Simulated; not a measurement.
# Magnetic order of NiCl₂ against temperature

NiCl₂ (space group R3̄m, No. 166), with a = 3.543 Å and c = 17.335 Å. Exchange couplings were computed with PBEsol+U (a plane-wave cutoff of 420 eV and 5 × 10 × 10 k-points for the magnetic cell of 6 atoms), with U = 6 eV on Ni d, in the antiferromagnetic state. A classical Heisenberg model with these couplings (pairs out to 7.9 Å, 432 spins in a periodic cell) was then sampled by Monte Carlo. The order parameter is 1 when all spins follow the pattern of the state that the couplings come from.

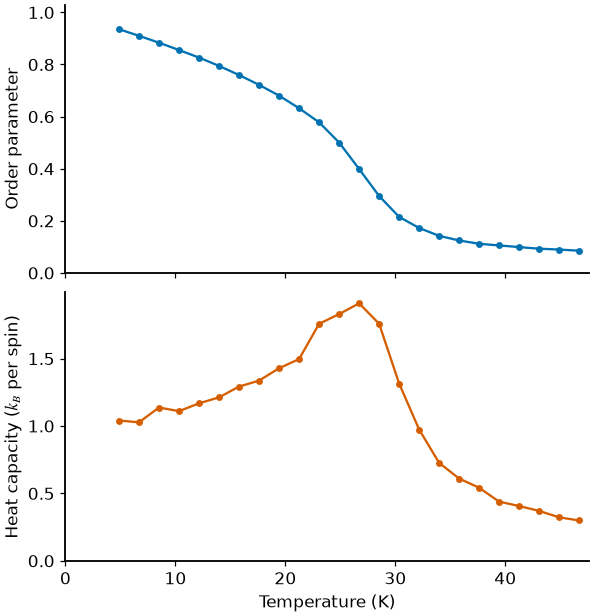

## Read from the plot

1. Read the transition temperature off the plots.
2. Mean-field theory with the same couplings gives 41 K. How far is that from the simulation, and why?

## Answers

1. The heat capacity is highest at 27 K, and the order parameter falls through one half at 25 K.
2. It lies 52 % above the peak. Mean-field theory leaves out fluctuations; the small cell also moves the peak down by a few per cent.

Above the transition the order parameter doesn't drop to zero, because the cell holds only 432 spins. Whether the real crystal orders in this way isn't compared here.

The run (SCF, exchange couplings and bands, from a saved state, PBEsol+U, spin-polarised, NiCl2, 6 atoms, k-mesh 5×10×10, cutoff 420 eV) took 12 min on 4 threads of Arm Neoverse V1, shared host. The earlier runs whose files it reads are not counted.
